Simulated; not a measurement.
In2O3: geometry relaxation (part 1 of 3)

System: In2O3 (P1, 40 atoms in the cell).
Method: DFT PBE, scalar-relativistic, plane waves, PAW, no spin polarisation.

The structure derives from a Materials Project entry. It belongs to a series of runs on one base structure; here: the perfect supercell shaken and relaxed.

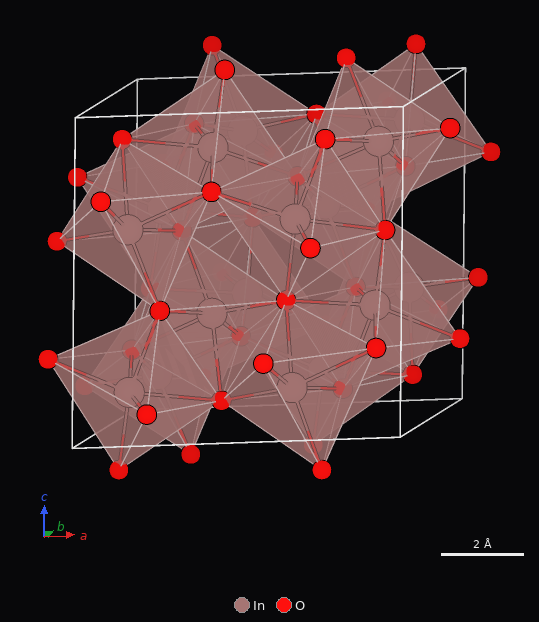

**Figure 1.** The starting structure (polyhedral view of the cell of the calculation, seen slightly off an axis; polyhedra are completed across the faces of the cell).

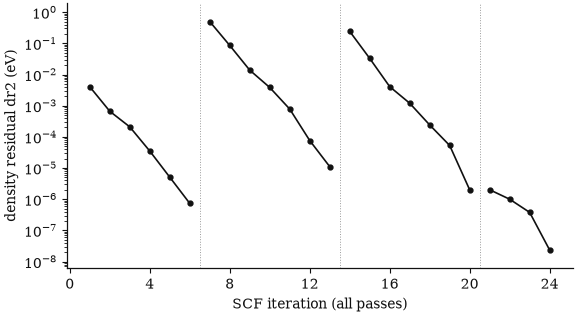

**Figure 2.** Convergence of the self-consistent field: density residual dr2 against the SCF iteration. The dotted lines part the SCF passes of the relaxation: geometry steps, rejected trials and re-solves on a re-selected basis. The passes take 6, 7, 7 and 4 iterations.

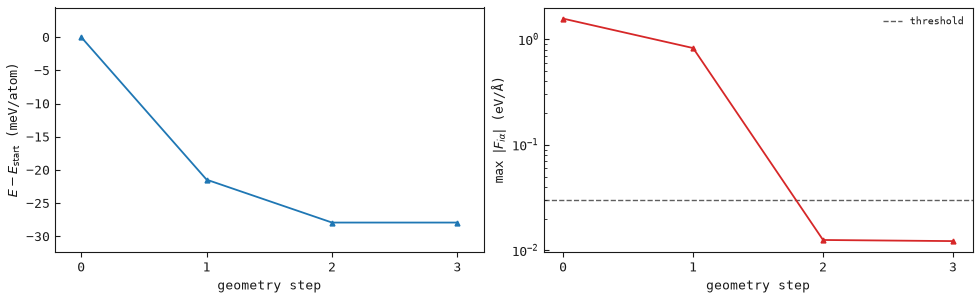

**Figure 3.** Progress of the relaxation, step by step (the first geometry is step 0 here and step 1 in the log).

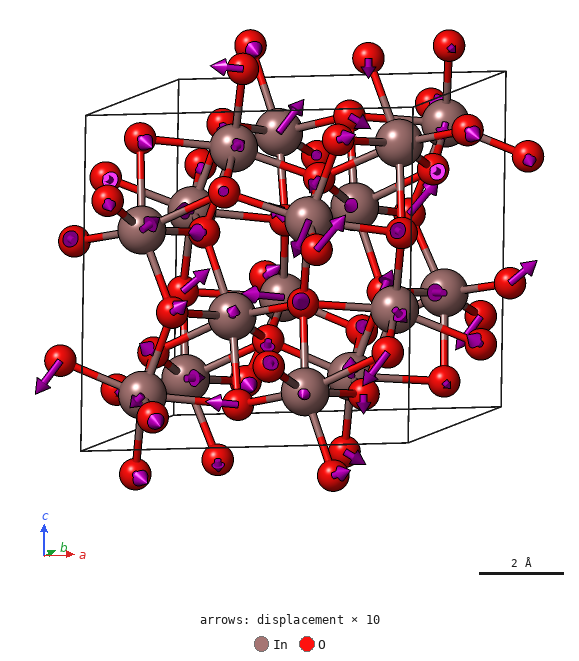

**Figure 4.** The starting structure with the displacements as pink arrows, magnified 10 times (ball-and-stick view of the cell of the calculation, with bonded neighbours outside it, seen slightly off an axis). The largest moves, 0.12 Å, are those of In7 and O22. By element the largest moves are In 0.12 Å, O 0.12 Å. The cell stays as it was. Distances before and after: In7–O18 2.460 → 2.290 Å, In5–O22 2.440 → 2.290 Å, In15–O17 2.303 → 2.156 Å, In10–O18 2.011 → 2.156 Å. Among the angles that change: O22–In15–O40 91.3° → 84.4°, In10–O22–In15 123.4° → 116.5°, O36–In7–O38 111.3° → 104.6°. The space group (tolerance 0.01 Å) goes from P1 (No. 1) to R-3c (No. 167). Over 3 geometry steps the energy falls by 27.9 meV per atom. The largest force component goes from 1.6 to 0.012 eV/Å. (Atoms are counted from 1 in the order of the input.)

The input and output of the run follow.

The input
```yaml
crystal:
  lattice:
    - [-5.5752347576, -3.2188632881, 4.9190318982]
    - [5.5752347576, -3.2188632881, 4.9190318982]
    - [0.0, 6.4377265762, 4.9190318982]
  atoms:
    - { symbol: In, position: [0.6430917103, 0.648675451, 0.642376483] }
    - { symbol: In, position: [0.1378748588, 0.1370376816, 0.6407025812] }
    - { symbol: In, position: [0.1374195021, 0.6373376111, 0.1444659078] }
    - { symbol: In, position: [0.6415285491, 0.1471462199, 0.1451631972] }
    - { symbol: In, position: [0.8567888999, 0.8607467119, 0.8638127615] }
    - { symbol: In, position: [0.353924365, 0.3532694146, 0.8565804084] }
    - { symbol: In, position: [0.366294377, 0.8678083066, 0.355699361] }
    - { symbol: In, position: [0.8532009723, 0.3532892859, 0.3628555979] }
    - { symbol: In, position: [0.3545363579, 0.3600915653, 0.3545939565] }
    - { symbol: In, position: [0.8631104144, 0.8496524329, 0.3587527294] }
    - { symbol: In, position: [0.8575766137, 0.3594430219, 0.8576785255] }
    - { symbol: In, position: [0.3500507223, 0.8520168659, 0.8490872745] }
    - { symbol: In, position: [0.1459224357, 0.1425501369, 0.1478354083] }
    - { symbol: In, position: [0.6408680959, 0.6476887886, 0.1374625092] }
    - { symbol: In, position: [0.6473533445, 0.1391014593, 0.6557040845] }
    - { symbol: In, position: [0.1484119734, 0.6398443002, 0.6442602578] }
    - { symbol: O, position: [0.5996041186, 0.2588880447, 0.397285563] }
    - { symbol: O, position: [0.0922432772, 0.7500505949, 0.3927401541] }
    - { symbol: O, position: [0.095279991, 0.2556313869, 0.9017818396] }
    - { symbol: O, position: [0.594385124, 0.7489259733, 0.9037045242] }
    - { symbol: O, position: [0.2520659686, 0.4060431141, 0.6021852805] }
    - { symbol: O, position: [0.7396858086, 0.9002575499, 0.5923016498] }
    - { symbol: O, position: [0.7487685509, 0.3988545498, 0.1089664152] }
    - { symbol: O, position: [0.2447059715, 0.9054926902, 0.1051409304] }
    - { symbol: O, position: [0.398529651, 0.599347826, 0.2558105474] }
    - { symbol: O, position: [0.9045433939, 0.1034836804, 0.2609583808] }
    - { symbol: O, position: [0.8959503734, 0.5948857006, 0.7538188741] }
    - { symbol: O, position: [0.3985573888, 0.0994221153, 0.7505939654] }
    - { symbol: O, position: [0.4024659641, 0.7504798994, 0.5972400925] }
    - { symbol: O, position: [0.9018456751, 0.2444821516, 0.6013815669] }
    - { symbol: O, position: [0.8953458478, 0.7499934853, 0.1053223508] }
    - { symbol: O, position: [0.4061441861, 0.2552312343, 0.1010297087] }
    - { symbol: O, position: [0.6043317473, 0.3964940909, 0.7560214185] }
    - { symbol: O, position: [0.0986096148, 0.9020515858, 0.7540899701] }
    - { symbol: O, position: [0.1035994617, 0.4040456551, 0.2476129396] }
    - { symbol: O, position: [0.6010809103, 0.8926130593, 0.2488241368] }
    - { symbol: O, position: [0.7471780233, 0.5975448291, 0.3933905286] }
    - { symbol: O, position: [0.243606965, 0.1044706059, 0.3957322457] }
    - { symbol: O, position: [0.2492701796, 0.6003450716, 0.9035502593] }
    - { symbol: O, position: [0.7430733717, 0.1039617747, 0.8976797266] }
basis:
  ecutwfc: 420
  xc_grid: 2
kpoints:
  mp_grid: { grid: [2, 2, 2], shift: [0.5, 0.5, 0.5] }
hamiltonian:
  xc: pbe
scf:
  occupations: { method: gaussian, width: 0.02 }
output:
  forces: true
  stress: false
  eigenvalues: true
relax:
  adjacent_minimum: "off"
  f_tol: 0.03
  max_steps: 25
```

Command:
```bash
dft run input.yaml --threads 8 --pin off --max-ram 16384MiB --backend cpu --events-out ev --progress --plain --runs-dir out
```

Output
```
Engine: dft, aarch64-unknown-linux-gnu
Pseudopotentials: kind: paw
Pseudopotential: In, paw, valence charge 13, recommended cutoff 420 eV (normal), In.paw
Pseudopotential: O, paw, valence charge 6, recommended cutoff 420 eV (normal), O.paw
Functional definition: PBE
  parameter kappa = 0.804
  parameter beta = 0.06672455060314922
  exchange = pbe_x(kappa = kappa, mu = beta*pi^2/3)
  correlation = pbe_c(beta = beta)
Crystal: 40 atoms, lattice volume = 529.659 Å³
Basis set: ecut = 420 eV, 10397 PW (Γ), exchange–correlation on 120×120×120 points (8 copies of the dense FFT grid, shifted against one another)
Bands: 216, of which v1, the nominal top of the filled ones, is band 176 counted from 1 (175 counted from 0)
Symmetry: 1 space group operations
Space group: P1 (ITA 1), of the structure as read, at distance tolerance 8.1e-5 Å
k-points: 4 of 8 (time reversal used)
Non-local potential: In, projectors of the file, l = 0: 2, l = 1: 2, l = 2: 2, l = 3: 2
Non-local potential: O, projectors of the file, l = 0: 2, l = 1: 2, l = 2: 1
PAW form: soft (Blöchl's): semilocal exchange-correlation on the pseudo side does not see the compensation charge
PAW one-centre angular grid: In, 590 points (default); XC on 64 Gauss nodes
PAW one-centre angular grid: O, 110 points (default); XC on 64 Gauss nodes
Initial density: superposition of atomic densities (neutral atoms: chi_scale 0, normalization atom), corrected by the library's trained network
Initial wavefunctions: pseudopotential atomic-orbital guess
Functional: x = pbe(κ = 0.804, μ = 0.2195149727645171), c = pbe(β = 0.06672455060314922)
SCF iter   1: F=—  HF=-103184.729847 eV  |F-HF|=—  |Δ(HF+E_count)|=         —  Δρ=1.16e-3  dr2=4.04e-3  ethr=1.77e-3  ⟨swp⟩=6.0  Hψ=3308  notcnv=0  defer=13
preconditioner: auto → Resta (q_TF=auto, 2.549 Å⁻¹)  ε∞=4.6  [insulator: Δε(μ)=2.290 eV  Ē_g=16.006 eV  σ=0.020 eV  W_gap=1.00  n_scr=152 (ndim 8)  ℏωp=30.3 eV  f_vac=0.024  D(μ)=0.00/eV (n_scr^D=0)  ε∞_Penn≈4.6]
SCF iter   2: F=—  HF=-103184.732487 eV  |F-HF|=—  |Δ(HF+E_count)|=   2.64e-3  Δρ=5.79e-4  dr2=6.62e-4  ethr=1.15e-6  ⟨swp⟩=2.0  Hψ=1701  notcnv=0  defer=130
SCF iter   3: F=—  HF=-103184.733654 eV  |F-HF|=—  |Δ(HF+E_count)|=   1.17e-3  Δρ=2.71e-4  dr2=2.09e-4  ethr=1.88e-7  ⟨swp⟩=2.0  Hψ=1097  notcnv=0  defer=130
SCF iter   4: F=—  HF=-103184.734003 eV  |F-HF|=—  |Δ(HF+E_count)|=   3.49e-4  Δρ=8.52e-5  dr2=3.51e-5  ethr=5.93e-8  ⟨swp⟩=2.0  Hψ=1358  notcnv=0  defer=130
iter 5 did not close the SCF: its close was put off for the readings that it lacked (scf_convergence_deferred on its scf_iter line)
SCF iter   5: F=-103184.734001 eV  HF=-103184.733999 eV  |F-HF|=1.69e-6  |Δ(HF+E_count)|=   3.46e-6  Δρ=3.13e-5  dr2=5.09e-6  ethr=9.96e-9  ⟨swp⟩=2.0  Hψ=1386  notcnv=0  defer=130
SCF iter   6: F=-103184.734002 eV  HF=-103184.734002 eV  |F-HF|=3.59e-8  |Δ(HF+E_count)|=   2.93e-6  Δρ=1.14e-5  dr2=7.35e-7  ethr=1.45e-9  ⟨swp⟩=8.8  Hψ=3651  notcnv=0
SCF 1 converged in 6 iterations: F = -103184.734002 eV  dr2 = 7.35e-7
  greatest PAW one-centre occupation: 0.990 electrons in one spin orbital (limit 2), on the In atom at site 11 (counted from 0), in its partial waves of l = 2
relax step   1: F+E_penalty+E_count = -103184.73400216 eV  Δ(F+E_penalty+E_count) = +0.000e0 eV  max|allowed force component| = 1.570e0 eV/Å  Δτ_max = 0.0000 Å  (6 SCF iters, dr2 threshold 2.25e-5 eV, accepted)
Initial density: handed on by an earlier stage of this run
Initial wavefunctions: those handed on with the density
iter 1 solved again at ethr=1.43e-4 eV; its pass at ethr=3.10e-3 eV (dr2=5.02e-1 eV) is discarded
SCF iter   1: F=—  HF=-103185.768411 eV  |F-HF|=—  |Δ(HF+E_count)|=         —  Δρ=1.32e-2  dr2=4.99e-1  ethr=1.43e-4  ⟨swp⟩=1.0  Hψ=3051  notcnv=0  defer=144
preconditioner: auto → Resta (q_TF=auto, 2.549 Å⁻¹)  ε∞=4.6  [insulator: Δε(μ)=2.355 eV  Ē_g=15.995 eV  σ=0.020 eV  W_gap=1.00  n_scr=152 (ndim 8)  ℏωp=30.3 eV  f_vac=0.023  D(μ)=0.00/eV (n_scr^D=0)  ε∞_Penn≈4.6]
SCF iter   2: F=—  HF=-103185.611152 eV  |F-HF|=—  |Δ(HF+E_count)|=   1.57e-1  Δρ=5.65e-3  dr2=8.56e-2  ethr=1.42e-4  ⟨swp⟩=2.0  Hψ=1344  notcnv=0  defer=144
SCF iter   3: F=—  HF=-103185.593981 eV  |F-HF|=—  |Δ(HF+E_count)|=   1.72e-2  Δρ=1.70e-3  dr2=1.38e-2  ethr=2.43e-5  ⟨swp⟩=2.0  Hψ=1344  notcnv=0  defer=144
SCF iter   4: F=—  HF=-103185.592904 eV  |F-HF|=—  |Δ(HF+E_count)|=   1.08e-3  Δρ=7.94e-4  dr2=3.84e-3  ethr=3.92e-6  ⟨swp⟩=2.0  Hψ=1428  notcnv=0  defer=144
SCF iter   5: F=—  HF=-103185.592607 eV  |F-HF|=—  |Δ(HF+E_count)|=   2.97e-4  Δρ=3.63e-4  dr2=7.79e-4  ethr=1.09e-6  ⟨swp⟩=2.0  Hψ=993  notcnv=0  defer=144
SCF iter   6: F=—  HF=-103185.592518 eV  |F-HF|=—  |Δ(HF+E_count)|=   8.85e-5  Δρ=1.00e-4  dr2=7.63e-5  ethr=2.84e-8  ⟨swp⟩=9.8  Hψ=4890  notcnv=0
SCF iter   7: F=-103185.592531 eV  HF=-103185.592531 eV  |F-HF|=1.07e-7  |Δ(HF+E_count)|=   1.30e-5  Δρ=4.39e-5  dr2=1.11e-5  ethr=2.17e-8  ⟨swp⟩=5.0  Hψ=2896  notcnv=0
SCF 2 converged in 7 iterations: F = -103185.592531 eV  dr2 = 1.11e-5
  greatest PAW one-centre occupation: 0.990 electrons in one spin orbital (limit 2), on the In atom at site 14 (counted from 0), in its partial waves of l = 2
relax step   2: F+E_penalty+E_count = -103185.59253126 eV  Δ(F+E_penalty+E_count) = -8.585e-1 eV  max|allowed force component| = 8.260e-1 eV/Å  Δτ_max = 0.1340 Å  (7 SCF iters, dr2 threshold 1.00e-4 eV, accepted)
SCF iter   1: F=—  HF=-103185.943557 eV  |F-HF|=—  |Δ(HF+E_count)|=         —  Δρ=8.72e-3  dr2=2.42e-1  ethr=4.27e-4  ⟨swp⟩=4.0  Hψ=1937  notcnv=0  defer=144
preconditioner: auto → Resta (q_TF=auto, 2.549 Å⁻¹)  ε∞=4.6  [insulator: Δε(μ)=2.391 eV  Ē_g=16.024 eV  σ=0.020 eV  W_gap=1.00  n_scr=152 (ndim 8)  ℏωp=30.3 eV  f_vac=0.025  D(μ)=0.00/eV (n_scr^D=0)  ε∞_Penn≈4.6]
SCF iter   2: F=—  HF=-103185.858231 eV  |F-HF|=—  |Δ(HF+E_count)|=   8.53e-2  Δρ=3.45e-3  dr2=3.29e-2  ethr=6.87e-5  ⟨swp⟩=2.0  Hψ=1620  notcnv=0  defer=144
SCF iter   3: F=—  HF=-103185.850859 eV  |F-HF|=—  |Δ(HF+E_count)|=   7.37e-3  Δρ=9.88e-4  dr2=4.08e-3  ethr=9.36e-6  ⟨swp⟩=2.0  Hψ=1344  notcnv=0  defer=144
SCF iter   4: F=—  HF=-103185.850847 eV  |F-HF|=—  |Δ(HF+E_count)|=   1.17e-5  Δρ=4.73e-4  dr2=1.20e-3  ethr=1.16e-6  ⟨swp⟩=2.0  Hψ=1404  notcnv=0  defer=144
SCF iter   5: F=—  HF=-103185.850852 eV  |F-HF|=—  |Δ(HF+E_count)|=   5.15e-6  Δρ=2.01e-4  dr2=2.41e-4  ethr=3.40e-7  ⟨swp⟩=2.0  Hψ=896  notcnv=0  defer=144
SCF iter   6: F=—  HF=-103185.850865 eV  |F-HF|=—  |Δ(HF+E_count)|=   1.22e-5  Δρ=1.02e-4  dr2=5.29e-5  ethr=6.83e-8  ⟨swp⟩=2.0  Hψ=1008  notcnv=0  defer=144
SCF iter   7: F=-103185.850861 eV  HF=-103185.850859 eV  |F-HF|=1.71e-6  |Δ(HF+E_count)|=   5.65e-6  Δρ=1.74e-5  dr2=2.00e-6  ethr=1.21e-8  ⟨swp⟩=9.8  Hψ=3682  notcnv=0
SCF 3 converged in 7 iterations: F = -103185.850861 eV  dr2 = 2.00e-6
  greatest PAW one-centre occupation: 0.989 electrons in one spin orbital (limit 2), on the In atom at site 5 (counted from 0), in its partial waves of l = 2
relax step   3: F+E_penalty+E_count = -103185.85086076 eV  Δ(F+E_penalty+E_count) = -2.583e-1 eV  max|allowed force component| = 1.252e-2 eV/Å  Δτ_max = 0.0674 Å  (7 SCF iters, dr2 threshold 4.26e-5 eV, accepted)
iter 1 solved again at ethr=5.70e-10 eV; its pass at ethr=3.10e-3 eV (dr2=2.01e-6 eV) is discarded
```

Time and hardware: the PBE relaxation behind this (40 atoms in its input) took 58 s on 8 threads of Arm Neoverse V1, with a peak memory of 2.4 GiB. The host was shared, so the time is rough. The program was a development build.
